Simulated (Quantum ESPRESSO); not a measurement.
# How the atoms sit in ZrSiS

ZrSiS, tetragonal, space group P4/nmm (No. 129); a = 3.550 Å and c = 8.153 Å. Cell and atoms were relaxed with PBE in Quantum ESPRESSO.

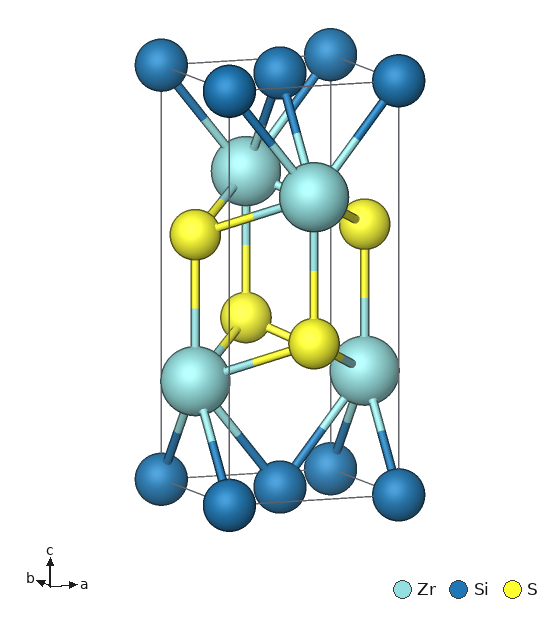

The picture shows more atoms than one cell owns: a corner is shared by eight cells, an edge by four and a face by two. That gives:

```
element        place  drawn  share of each  atoms
     Zr    on a face      4            1/2      2
     Si  at a corner      8            1/8      1
     Si    on a face      2            1/2      1
      S    on a face      4            1/2      2
```

So the cell holds 2 Zr, 2 Si and 2 S, which is two formula units of ZrSiS.

Its volume is 102.73 Å³ and the atoms in it weigh 302.74 u, so the density is 302.74 × 1.6605 / 102.73 = 4.89 g/cm³.

Measured cost: 5.3 min on 4 MPI ranks of Arm Neoverse V1, shared host (Quantum ESPRESSO's pw.x, cell relaxation, PBE, ZrSiS, 6 atoms, k-mesh 8×8×4, cutoff 612.3 eV).

[This study's Quantum ESPRESSO runs used version 7.5.]
